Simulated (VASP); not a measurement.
# Electron bands of CdSe, by element

CdSe (space group Fm3̄m, No. 225), a = 5.748 Å. An LDA calculation by VASP (a plane-wave cutoff of 350 eV and 10 × 10 × 10 k-points). The size of the dots shows how much of each state lies on each element, as shares of the weight projected on atoms.

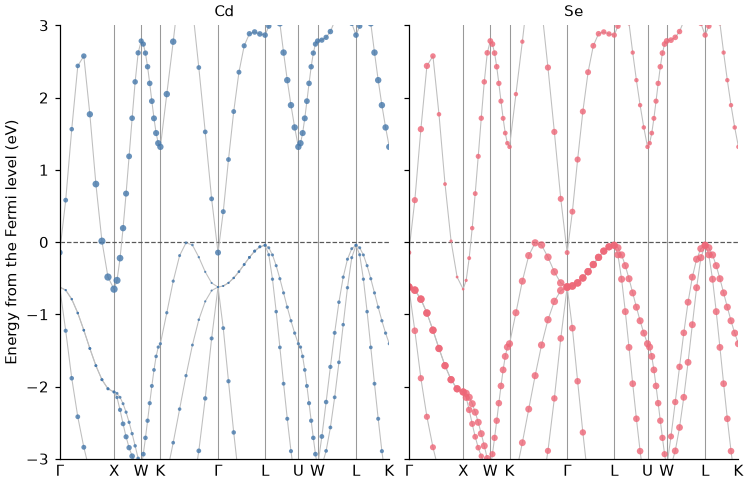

Within 0.3 eV of the Fermi level the states on these lines have 76 % of their weight on Se and 24 % on Cd. The run leaves out spin–orbit coupling, which splits some of these bands by up to a few tenths of an eV. CdSe normally takes another structure (P6₃mc).

Cost of the run (VASP, SCF and bands, LDA, CdSe, 2 atoms, k-mesh 10×10×10, cutoff 350 eV): 30 s of wall time on 4 MPI ranks of AMD EPYC 7R43 (Zen 3), shared host.
